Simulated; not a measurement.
# Reflection and absorption of TiO₂

Anatase (TiO₂), tetragonal, space group I4₁/amd (No. 141), a = 3.784 Å and c = 9.515 Å. The response was computed with PBEsol and spin–orbit coupling, from independent transitions between the bands, on a mesh of 10 × 10 × 10 k-points with the bands interpolated in between, with Gaussian lines of 0.17 eV full width. The curves follow from the dielectric function for the field along the optic axis.

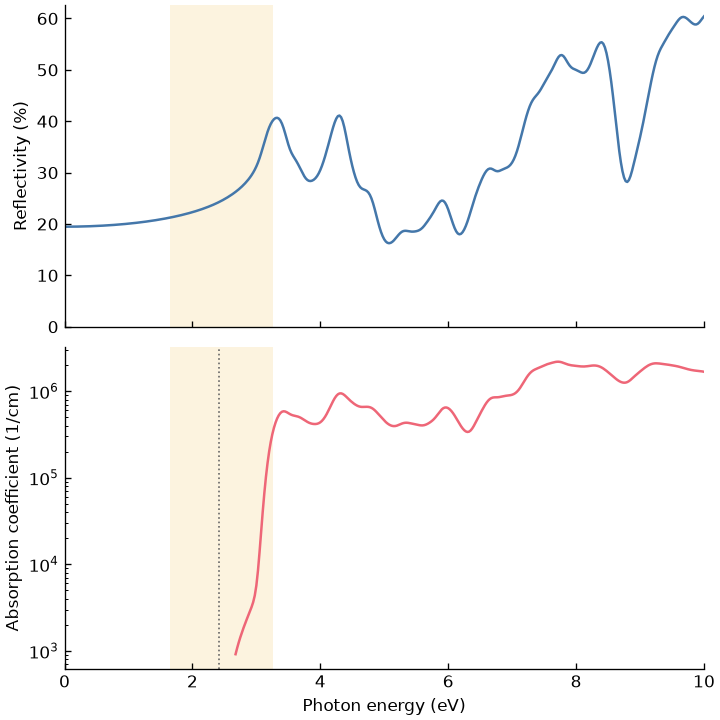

At normal incidence a surface in air reflects 22.3 % of light of 2.0 eV. The dotted line marks the smallest vertical gap, 2.42 eV. The absorption curve is drawn from 2.7 eV on, since nearer the gap the width of the lines shapes it. At 3.5 eV the coefficient is 560000 per cm, so the intensity falls to 1/e within 17.9 nm. Visible light is shaded.

Excitons are missing, so measured absorption is stronger near its onset. Local fields are left out too. The smallest gap of all, 2.09 eV, is indirect; the weak absorption that sets in there needs phonons and is missing here. PBEsol as a rule gives too small gaps, so direct absorption probably starts at a higher energy in the real crystal.

Cost of the run (SCF, optical response and bands, PBEsol, spin-orbit, TiO2, 6 atoms, k-mesh 8×8×8, cutoff 420 eV, dense mesh 10×10×10): 9.5 min of wall time on 4 threads of Intel Xeon at 2.50GHz (Skylake/Cascade Lake), shared host.
